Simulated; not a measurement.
# CHGeP (triplet): PBE, r2SCAN, B97M-V, PBE0, B3LYP over vertical spin and charge gaps and displaced geometries, cc-pVDZ

How well do these functionals follow the top wave-function level for CHGeP (triplet) over vertical spin and charge gaps and displaced geometries?

Computed with an electronic-structure code, Gaussian basis. Level: cc-pVDZ, all electrons in the functionals.

To be run: PBE, r2SCAN, B97M-V, PBE0, B3LYP, at charge 0, triplet; charge 0, singlet; charge 0, quintet; charge 1, doublet; charge 1, quartet; displaced geometry v1; displaced geometry v2 (not every functional at every point).

28 further runs of the same task are left out: 4 for a mislabelled method, 8 that didn't finish, 16 set aside as unsound or not needed.

## (1) The geometry

The geometry is a PBE0/def2-TZVP stationary point (not a proven minimum). No spin-orbit coupling is included. The filled d shell of Ge may be among the frozen orbitals whatever the setting's name suggests; the logs give the count.

4 atoms, charge 0, spin multiplicity 3.

Atoms are counted from 1 here; the program's logs count them from 0.

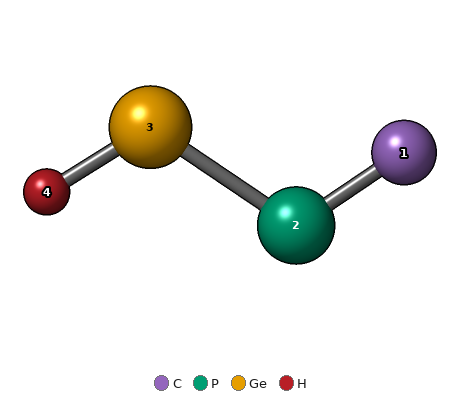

The structure; carbon purple, phosphorus teal, germanium amber, hydrogen red; atoms are numbered from 1 in the order of the file.

No dispersion term is added; B97M-V holds VV10 nonlocal correlation. B3LYP takes the VWN-RPA correlation.

The geometry shown and the zero of energy belong to the point charge 0, triplet. The yardstick, UCCSD(T), and other wave-function levels (R restricted, U unrestricted, valence and pair active spaces) come from earlier runs.

## (2) PBE, charge 0, triplet

The input, in.yaml:

```yaml
crystal:
  periodic: [false, false, false]
  atoms:
    - {symbol: C, position_ang: [0.000000, -0.784213, 2.275657]}
    - {symbol: P, position_ang: [0.000000, 0.518760, 1.254642]}
    - {symbol: Ge, position_ang: [0.000000, -0.106539, -0.885057]}
    - {symbol: H, position_ang: [0.000000, 1.081369, -1.887679]}
basis:
  gaussian: {orbitals: cc-pVDZ}
magnetization: {spin_polarized: true, initial_magnetization: 2}
hamiltonian: {xc: {name: PBE}}
output: {orbitals: {seedname: orbitals}}
```

Launch:

```sh
$ dft run in.yaml --threads 1 --pin off --events-out ev --progress --plain --max-ram 2393MiB
```

The program printed, cut to the lines that bear on the results:

```text
Functional definition: PBE
  name "PBE"
  cite "Perdew, Burke & Ernzerhof, Phys. Rev. Lett. 77, 3865 (1996) doi:10.1103/PhysRevLett.77.3865"
  parent pbe
[...]
697 factors; integrals over basis functions are off by at most 1.2e-3 eV
[...]
mean field -66839.55059326 eV, -2456.3081788278 hartree, gradient 3.1e-5 eV, S^2 2.066956; 12 other end points of the search recorded, 0 dependent functions left out
reference -66839.55062270 eV, -2456.3081799096 hartree; 28, 26 occupied and 36, 38 virtual orbitals, 697 factors
Total energy: -66839.55062270 eV, -2456.3081799096 hartree
```

Wall time 13 s (1 thread of Arm Neoverse V2, shared host).

From the report: ⟨S²⟩ of the determinant 2.067 (pure triplet: 2.00).

## (3) PBE, charge 0, singlet

in.yaml: that of step 2 with these lines changed.

```diff
@@ -9,3 +9,3 @@
   gaussian: {orbitals: cc-pVDZ}
-magnetization: {spin_polarized: true, initial_magnetization: 2}
+magnetization: {spin_polarized: true, initial_magnetization: 0}
 hamiltonian: {xc: {name: PBE}}
```

The command is unchanged.

The program printed, cut to the lines that bear on the results:

```text
Functional definition: PBE
  name "PBE"
  cite "Perdew, Burke & Ernzerhof, Phys. Rev. Lett. 77, 3865 (1996) doi:10.1103/PhysRevLett.77.3865"
  parent pbe
[...]
697 factors; integrals over basis functions are off by at most 1.2e-3 eV
[...]
mean field -66840.36853598 eV, -2456.3382376681 hartree, gradient 1.3e-5 eV, S^2 0.000000; 11 other end points of the search recorded, 0 dependent functions left out
reference -66840.36856440 eV, -2456.3382387125 hartree; 27, 27 occupied and 37, 37 virtual orbitals, 697 factors
Total energy: -66840.36856440 eV, -2456.3382387125 hartree
```

Run time: 11 s. Hardware: 1 thread of Arm Neoverse V2, shared host.

From the report: ⟨S²⟩ of the determinant 0.000 (pure singlet: 0.00).

From charge 0, triplet: -18.9 kcal/mol.

## (4) PBE, charge 0, quintet

in.yaml: that of step 3 with these lines changed.

```diff
@@ -9,3 +9,3 @@
   gaussian: {orbitals: cc-pVDZ}
-magnetization: {spin_polarized: true, initial_magnetization: 0}
+magnetization: {spin_polarized: true, initial_magnetization: 4}
 hamiltonian: {xc: {name: PBE}}
```

The command is unchanged.

The program printed, cut to the lines that bear on the results:

```text
Functional definition: PBE
  name "PBE"
  cite "Perdew, Burke & Ernzerhof, Phys. Rev. Lett. 77, 3865 (1996) doi:10.1103/PhysRevLett.77.3865"
  parent pbe
[...]
697 factors; integrals over basis functions are off by at most 1.2e-3 eV
[...]
mean field -66838.16300036 eV, -2456.2571857291 hartree, gradient 4.6e-5 eV, S^2 6.039010; 4 other end points of the search recorded, 0 dependent functions left out
reference -66838.16303161 eV, -2456.2571868776 hartree; 29, 25 occupied and 35, 39 virtual orbitals, 697 factors
Total energy: -66838.16303161 eV, -2456.2571868776 hartree
```

Wall time 6 s (1 thread of Arm Neoverse V2, shared host).

From the report: ⟨S²⟩ of the determinant 6.039 (pure quintet: 6.00).

From charge 0, triplet: +32.0 kcal/mol.

## (5) PBE, charge 1, doublet

in.yaml: that of step 4 with these lines changed.

```diff
@@ -9,3 +9,4 @@
   gaussian: {orbitals: cc-pVDZ}
-magnetization: {spin_polarized: true, initial_magnetization: 4}
+total_charge: 1
+magnetization: {spin_polarized: true, initial_magnetization: 1}
 hamiltonian: {xc: {name: PBE}}
```

Same command.

The program printed, cut to the lines that bear on the results:

```text
Functional definition: PBE
  name "PBE"
  cite "Perdew, Burke & Ernzerhof, Phys. Rev. Lett. 77, 3865 (1996) doi:10.1103/PhysRevLett.77.3865"
  parent pbe
[...]
697 factors; integrals over basis functions are off by at most 1.2e-3 eV
[...]
mean field -66831.73526002 eV, -2456.0209706285 hartree, gradient 1.7e-5 eV, S^2 0.798225; 12 other end points of the search recorded, 0 dependent functions left out
reference -66831.73528980 eV, -2456.0209717229 hartree; 27, 26 occupied and 37, 38 virtual orbitals, 697 factors
Total energy: -66831.73528980 eV, -2456.0209717229 hartree
```

Run time: 14 s. Hardware: 1 thread of Arm Neoverse V2, shared host.

From the report: ⟨S²⟩ of the determinant 0.798 (pure doublet: 0.75).

From charge 0, triplet: +180.2 kcal/mol.

## (6) PBE, charge 1, quartet

in.yaml: that of step 5 with these lines changed.

```diff
@@ -10,3 +10,3 @@
 total_charge: 1
-magnetization: {spin_polarized: true, initial_magnetization: 1}
+magnetization: {spin_polarized: true, initial_magnetization: 3}
 hamiltonian: {xc: {name: PBE}}
```

Launched as before.

The program printed, cut to the lines that bear on the results:

```text
Functional definition: PBE
  name "PBE"
  cite "Perdew, Burke & Ernzerhof, Phys. Rev. Lett. 77, 3865 (1996) doi:10.1103/PhysRevLett.77.3865"
  parent pbe
[...]
697 factors; integrals over basis functions are off by at most 1.2e-3 eV
[...]
mean field -66830.45089105 eV, -2455.9737709395 hartree, gradient 2.3e-6 eV, S^2 3.821384; 11 other end points of the search recorded, 0 dependent functions left out
reference -66830.45092176 eV, -2455.9737720679 hartree; 28, 25 occupied and 36, 39 virtual orbitals, 697 factors
Total energy: -66830.45092176 eV, -2455.9737720679 hartree
```

It took 13 s on 1 thread of Arm Neoverse V2, shared host.

From the report: ⟨S²⟩ of the determinant 3.821 (pure quartet: 3.75).

From charge 0, triplet: +209.8 kcal/mol.

## (7) PBE, displaced geometry v1

The input, in.yaml:

```yaml
crystal:
  periodic: [false, false, false]
  atoms:
    - {symbol: C, position_ang: [-0.028651, -0.806641, 2.312312]}
    - {symbol: P, position_ang: [-0.029485, 0.480189, 1.280144]}
    - {symbol: Ge, position_ang: [0.018479, -0.085800, -0.902168]}
    - {symbol: H, position_ang: [-0.084298, 1.039294, -1.874988]}
basis:
  gaussian: {orbitals: cc-pVDZ}
magnetization: {spin_polarized: true, initial_magnetization: 2}
hamiltonian: {xc: {name: PBE}}
output: {orbitals: {seedname: orbitals}}
```

Launched as before.

The program printed, cut to the lines that bear on the results:

```text
Functional definition: PBE
  name "PBE"
  cite "Perdew, Burke & Ernzerhof, Phys. Rev. Lett. 77, 3865 (1996) doi:10.1103/PhysRevLett.77.3865"
  parent pbe
[...]
697 factors; integrals over basis functions are off by at most 1.1e-3 eV
[...]
mean field -66839.49580626 eV, -2456.3061654427 hartree, gradient 1.5e-5 eV, S^2 2.065271; 8 other end points of the search recorded, 0 dependent functions left out
reference -66839.49583622 eV, -2456.3061665435 hartree; 28, 26 occupied and 36, 38 virtual orbitals, 697 factors
Total energy: -66839.49583622 eV, -2456.3061665435 hartree
```

Wall time 5.5 s (1 thread of Arm Neoverse V2, shared host).

From the report: ⟨S²⟩ of the determinant 2.065 (pure triplet: 2.00).

From charge 0, triplet: +1.3 kcal/mol.

## (8) PBE, displaced geometry v2

The input, in.yaml:

```yaml
crystal:
  periodic: [false, false, false]
  atoms:
    - {symbol: C, position_ang: [0.098795, -0.770772, 2.270265]}
    - {symbol: P, position_ang: [-0.066079, 0.540574, 1.260844]}
    - {symbol: Ge, position_ang: [0.010541, -0.117148, -0.887035]}
    - {symbol: H, position_ang: [0.093650, 1.015490, -1.871443]}
basis:
  gaussian: {orbitals: cc-pVDZ}
magnetization: {spin_polarized: true, initial_magnetization: 2}
hamiltonian: {xc: {name: PBE}}
output: {orbitals: {seedname: orbitals}}
```

The command is unchanged.

The program printed, cut to the lines that bear on the results:

```text
Functional definition: PBE
  name "PBE"
  cite "Perdew, Burke & Ernzerhof, Phys. Rev. Lett. 77, 3865 (1996) doi:10.1103/PhysRevLett.77.3865"
  parent pbe
[...]
698 factors; integrals over basis functions are off by at most 1.1e-3 eV
[...]
mean field -66839.50962134 eV, -2456.3066731374 hartree, gradient 1.4e-5 eV, S^2 2.067893; 6 other end points of the search recorded, 0 dependent functions left out
reference -66839.50965102 eV, -2456.3066742281 hartree; 28, 26 occupied and 36, 38 virtual orbitals, 698 factors
Total energy: -66839.50965102 eV, -2456.3066742281 hartree
```

Wall time 4.7 s (1 thread of Arm Neoverse V2, shared host).

From the report: ⟨S²⟩ of the determinant 2.068 (pure triplet: 2.00).

From charge 0, triplet: +0.9 kcal/mol.

## (9) r2SCAN, charge 0, triplet

The input, in.yaml:

```yaml
crystal:
  periodic: [false, false, false]
  atoms:
    - {symbol: C, position_ang: [0.000000, -0.784213, 2.275657]}
    - {symbol: P, position_ang: [0.000000, 0.518760, 1.254642]}
    - {symbol: Ge, position_ang: [0.000000, -0.106539, -0.885057]}
    - {symbol: H, position_ang: [0.000000, 1.081369, -1.887679]}
basis:
  gaussian: {orbitals: cc-pVDZ}
magnetization: {spin_polarized: true, initial_magnetization: 2}
hamiltonian: {xc: {name: r2SCAN}}
```

The command is unchanged.

The program printed, cut to the lines that bear on the results:

```text
Functional definition: r2SCAN
  name "r2SCAN"
  cite "Furness, Kaplan, Ning, Perdew & Sun, J. Phys. Chem. Lett. 11, 8208 (2020) doi:10.1021/acs.jpclett.0c02405"
  cite "Furness, Kaplan, Ning, Perdew & Sun, J. Phys. Chem. Lett. 11, 9248 (2020) doi:10.1021/acs.jpclett.0c03077"
  parent r2scan
[...]
697 factors; integrals over basis functions are off by at most 1.2e-3 eV
[...]
mean field -66852.07630272 eV, -2456.7684901601 hartree, gradient 4.5e-5 eV, S^2 2.173444; 8 other end points of the search recorded, 0 dependent functions left out
reference -66852.07631189 eV, -2456.7684904972 hartree; 28, 26 occupied and 36, 38 virtual orbitals, 697 factors
Total energy: -66852.07631189 eV, -2456.7684904972 hartree
```

Run time: 21 s. Hardware: 1 thread of Arm Neoverse V2, shared host.

From the report: ⟨S²⟩ of the determinant 2.173 (pure triplet: 2.00).

## (10) r2SCAN, charge 0, singlet

in.yaml: that of step 9 with these lines changed.

```diff
@@ -9,3 +9,3 @@
   gaussian: {orbitals: cc-pVDZ}
-magnetization: {spin_polarized: true, initial_magnetization: 2}
+magnetization: {spin_polarized: true, initial_magnetization: 0}
 hamiltonian: {xc: {name: r2SCAN}}
```

The command is unchanged.

The program printed, cut to the lines that bear on the results:

```text
Functional definition: r2SCAN
  name "r2SCAN"
  cite "Furness, Kaplan, Ning, Perdew & Sun, J. Phys. Chem. Lett. 11, 8208 (2020) doi:10.1021/acs.jpclett.0c02405"
  cite "Furness, Kaplan, Ning, Perdew & Sun, J. Phys. Chem. Lett. 11, 9248 (2020) doi:10.1021/acs.jpclett.0c03077"
  parent r2scan
[...]
697 factors; integrals over basis functions are off by at most 1.2e-3 eV
[...]
mean field -66852.66183177 eV, -2456.7900079559 hartree, gradient 6.4e-6 eV, S^2 0.103713; 12 other end points of the search recorded, 0 dependent functions left out
reference -66852.66184070 eV, -2456.7900082840 hartree; 27, 27 occupied and 37, 37 virtual orbitals, 697 factors
Total energy: -66852.66184070 eV, -2456.7900082840 hartree
```

It took 24 s on 1 thread of Arm Neoverse V2, shared host.

From the report: ⟨S²⟩ of the determinant 0.104 (pure singlet: 0.00).

From charge 0, triplet: -13.5 kcal/mol.

## (11) r2SCAN, charge 0, quintet

in.yaml: that of step 10 with these lines changed.

```diff
@@ -9,3 +9,4 @@
   gaussian: {orbitals: cc-pVDZ}
-magnetization: {spin_polarized: true, initial_magnetization: 0}
+magnetization: {spin_polarized: true, initial_magnetization: 4}
 hamiltonian: {xc: {name: r2SCAN}}
+output: {forces: true}
```

Same command.

The program printed:

```text
Functional definition: r2SCAN
  name "r2SCAN"
  cite "Furness, Kaplan, Ning, Perdew & Sun, J. Phys. Chem. Lett. 11, 8208 (2020) doi:10.1021/acs.jpclett.0c02405"
  cite "Furness, Kaplan, Ning, Perdew & Sun, J. Phys. Chem. Lett. 11, 9248 (2020) doi:10.1021/acs.jpclett.0c03077"
  parent r2scan
  parameter k0 = 0.174
  parameter k1 = 0.065
  parameter a1 = 4.9479
  exchange = r2scan_x(k0 = k0, k1 = k1, a1 = a1)
  correlation = r2scan_c
697 factors; integrals over basis functions are off by at most 1.2e-3 eV
mean field evaluation 1: about -66845.8403 eV, gradient 2.7e1 eV
mean field evaluation 2: about -66804.4178 eV, gradient 6.7e1 eV
mean field evaluation 4: about -66849.9813 eV, gradient 1.0e1 eV
mean field evaluation 8: about -66850.9942 eV, gradient 3.1e-1 eV
mean field evaluation 16: about -66850.9959 eV, gradient 2.2e-4 eV
mean field -66850.99594550 eV, -2456.7287877645 hartree, gradient 1.0e-5 eV, S^2 6.093166; 0 other end points of the search recorded, 0 dependent functions left out
the calculation of the forces begins
reference -66850.99595489 eV, -2456.7287881098 hartree; 29, 25 occupied and 35, 39 virtual orbitals, 697 factors
Total energy: -66850.99595489 eV, -2456.7287881098 hartree
Atom 0 at     0.000000    -0.784213     2.275657 Å, force     0.000000    -1.278025     0.325262 eV/Å
Atom 1 at     0.000000     0.518760     1.254642 Å, force    -0.000000     1.745467    -0.114265 eV/Å
Atom 2 at     0.000000    -0.106539    -0.885057 Å, force     0.000000    -0.457455    -0.208629 eV/Å
Atom 3 at     0.000000     1.081369    -1.887679 Å, force     0.000000    -0.009987    -0.002368 eV/Å
Dipole moment:    -0.000000     0.020398    -0.243958 e Å
```

Wall time 6 s (1 thread of Arm Neoverse V2, shared host).

From the report: ⟨S²⟩ of the determinant 6.093 (pure quintet: 6.00).

From charge 0, triplet: +24.9 kcal/mol.

## (12) r2SCAN, charge 1, doublet

in.yaml: that of step 11 with these lines changed.

```diff
@@ -9,3 +9,4 @@
   gaussian: {orbitals: cc-pVDZ}
-magnetization: {spin_polarized: true, initial_magnetization: 4}
+total_charge: 1
+magnetization: {spin_polarized: true, initial_magnetization: 1}
 hamiltonian: {xc: {name: r2SCAN}}
```

The command is unchanged.

The program printed:

```text
Functional definition: r2SCAN
  name "r2SCAN"
  cite "Furness, Kaplan, Ning, Perdew & Sun, J. Phys. Chem. Lett. 11, 8208 (2020) doi:10.1021/acs.jpclett.0c02405"
  cite "Furness, Kaplan, Ning, Perdew & Sun, J. Phys. Chem. Lett. 11, 9248 (2020) doi:10.1021/acs.jpclett.0c03077"
  parent r2scan
  parameter k0 = 0.174
  parameter k1 = 0.065
  parameter a1 = 4.9479
  exchange = r2scan_x(k0 = k0, k1 = k1, a1 = a1)
  correlation = r2scan_c
697 factors; integrals over basis functions are off by at most 1.2e-3 eV
mean field evaluation 1: about -66823.5443 eV, gradient 5.3e1 eV
mean field evaluation 2: about -66678.7699 eV, gradient 1.2e2 eV
mean field evaluation 4: about -66830.6706 eV, gradient 4.5e1 eV
mean field evaluation 8: about -66843.8541 eV, gradient 3.4e0 eV
mean field evaluation 16: about -66843.9910 eV, gradient 2.9e-2 eV
mean field evaluation 32: about -66843.9910 eV, gradient 2.4e-5 eV
mean field evaluation 64: about -66843.7936 eV, gradient 2.2e0 eV
mean field -66843.99099566 eV, -2456.4713606062 hartree, gradient 2.4e-5 eV, S^2 0.900789; 6 other end points of the search recorded, 0 dependent functions left out
the calculation of the forces begins
reference -66843.99100520 eV, -2456.4713609566 hartree; 27, 26 occupied and 37, 38 virtual orbitals, 697 factors
Total energy: -66843.99100520 eV, -2456.4713609566 hartree
Atom 0 at     0.000000    -0.784213     2.275657 Å, force     0.000000    -1.076444     0.574591 eV/Å
Atom 1 at     0.000000     0.518760     1.254642 Å, force    -0.000000     1.471753    -0.240532 eV/Å
Atom 2 at     0.000000    -0.106539    -0.885057 Å, force     0.000000    -0.702476    -0.316039 eV/Å
Atom 3 at     0.000000     1.081369    -1.887679 Å, force    -0.000000     0.307167    -0.018019 eV/Å
Dipole moment:    -0.000000     0.201916    -0.355813 e Å
```

Run time: 13 s. Hardware: 1 thread of Arm Neoverse V2, shared host.

From the report: ⟨S²⟩ of the determinant 0.901 (pure doublet: 0.75).

From charge 0, triplet: +186.5 kcal/mol.

## (13) r2SCAN, charge 1, quartet

in.yaml: that of step 12 with these lines changed.

```diff
@@ -10,4 +10,3 @@
 total_charge: 1
-magnetization: {spin_polarized: true, initial_magnetization: 1}
+magnetization: {spin_polarized: true, initial_magnetization: 3}
 hamiltonian: {xc: {name: r2SCAN}}
-output: {forces: true}
```

Same command.

The program printed, cut to the lines that bear on the results:

```text
Functional definition: r2SCAN
  name "r2SCAN"
  cite "Furness, Kaplan, Ning, Perdew & Sun, J. Phys. Chem. Lett. 11, 8208 (2020) doi:10.1021/acs.jpclett.0c02405"
  cite "Furness, Kaplan, Ning, Perdew & Sun, J. Phys. Chem. Lett. 11, 9248 (2020) doi:10.1021/acs.jpclett.0c03077"
  parent r2scan
[...]
697 factors; integrals over basis functions are off by at most 1.2e-3 eV
[...]
mean field -66843.05674443 eV, -2456.4370275068 hartree, gradient 7.0e-6 eV, S^2 3.933530; 7 other end points of the search recorded, 0 dependent functions left out
reference -66843.05675423 eV, -2456.4370278667 hartree; 28, 25 occupied and 36, 39 virtual orbitals, 697 factors
Total energy: -66843.05675423 eV, -2456.4370278667 hartree
```

Wall time 23 s (1 thread of Arm Neoverse V2, shared host).

From the report: ⟨S²⟩ of the determinant 3.934 (pure quartet: 3.75).

From charge 0, triplet: +208.0 kcal/mol.

## (14) r2SCAN, displaced geometry v1

The input, in.yaml:

```yaml
crystal:
  periodic: [false, false, false]
  atoms:
    - {symbol: C, position_ang: [-0.028651, -0.806641, 2.312312]}
    - {symbol: P, position_ang: [-0.029485, 0.480189, 1.280144]}
    - {symbol: Ge, position_ang: [0.018479, -0.085800, -0.902168]}
    - {symbol: H, position_ang: [-0.084298, 1.039294, -1.874988]}
basis:
  gaussian: {orbitals: cc-pVDZ}
magnetization: {spin_polarized: true, initial_magnetization: 2}
hamiltonian: {xc: {name: r2SCAN}}
output: {forces: true}
```

Same command.

The program printed:

```text
Functional definition: r2SCAN
  name "r2SCAN"
  cite "Furness, Kaplan, Ning, Perdew & Sun, J. Phys. Chem. Lett. 11, 8208 (2020) doi:10.1021/acs.jpclett.0c02405"
  cite "Furness, Kaplan, Ning, Perdew & Sun, J. Phys. Chem. Lett. 11, 9248 (2020) doi:10.1021/acs.jpclett.0c03077"
  parent r2scan
  parameter k0 = 0.174
  parameter k1 = 0.065
  parameter a1 = 4.9479
  exchange = r2scan_x(k0 = k0, k1 = k1, a1 = a1)
  correlation = r2scan_c
697 factors; integrals over basis functions are off by at most 1.1e-3 eV
mean field evaluation 1: about -66841.5818 eV, gradient 3.9e1 eV
mean field evaluation 2: about -66742.2811 eV, gradient 9.0e1 eV
mean field evaluation 4: about -66848.6146 eV, gradient 2.0e1 eV
mean field evaluation 8: about -66852.0307 eV, gradient 2.7e-1 eV
mean field evaluation 16: about -66852.0365 eV, gradient 1.0e-2 eV
mean field evaluation 32: about -66851.8335 eV, gradient 1.8e0 eV
mean field -66852.03648097 eV, -2456.7670267379 hartree, gradient 1.9e-5 eV, S^2 2.165649; 5 other end points of the search recorded, 0 dependent functions left out
the calculation of the forces begins
reference -66852.03649020 eV, -2456.7670270769 hartree; 28, 26 occupied and 36, 38 virtual orbitals, 697 factors
Total energy: -66852.03649020 eV, -2456.7670270769 hartree
Atom 0 at    -0.028651    -0.806641     2.312312 Å, force     0.022337    -0.703028     0.635703 eV/Å
Atom 1 at    -0.029485     0.480189     1.280144 Å, force    -0.021199     0.660220    -0.809942 eV/Å
Atom 2 at     0.018479    -0.085800    -0.902168 Å, force     0.054614    -0.855191     0.863953 eV/Å
Atom 3 at    -0.084298     1.039294    -1.874988 Å, force    -0.055751     0.897998    -0.689714 eV/Å
Dipole moment:     0.002797     0.269448    -0.590614 e Å
```

It took 12 s on 1 thread of Arm Neoverse V2, shared host.

From the report: ⟨S²⟩ of the determinant 2.166 (pure triplet: 2.00).

From charge 0, triplet: +0.9 kcal/mol.

(Continued in part 2 of 3.)
